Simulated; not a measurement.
# Zone-centre vibrations of YCuTe₂

YCuTe₂ in the trigonal space group P3m1, with a = 4.289 Å and c = 6.777 Å. The modes were computed with PBEsol from force constants that density-functional perturbation theory gave on 2 × 2 × 2 wavevectors (a plane-wave cutoff of 420 eV and 10 × 10 × 6 k-points), at the computed lattice constants. Each line is drawn with a width of 4 cm⁻¹, chosen for the plot; the lines are those of transverse modes, and the longitudinal ones of polar modes lie higher.

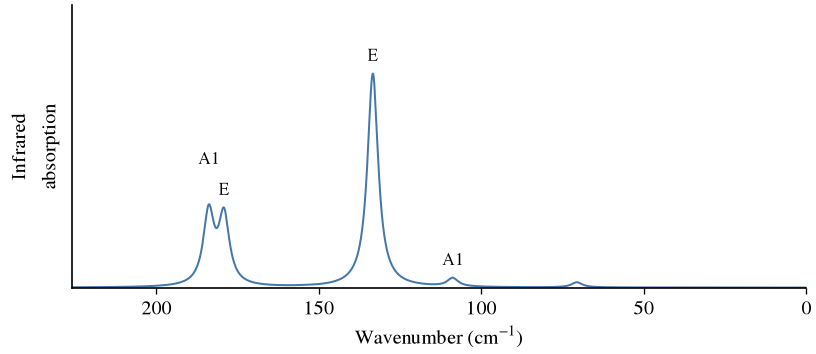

Of the 12 modes at the zone centre three are acoustic. The other 9 lie at six frequencies. The strongest infrared line is the E one at 133.3 cm⁻¹.

The run says nothing on whether this crystal structure is the stable one.

The run (DFPT phonons, PBEsol, YCuTe2, 4 atoms, k-mesh 10×10×6, cutoff 420 eV, q-mesh 2×2×2) took 13 min on 4 threads of Arm Neoverse V2, shared host.
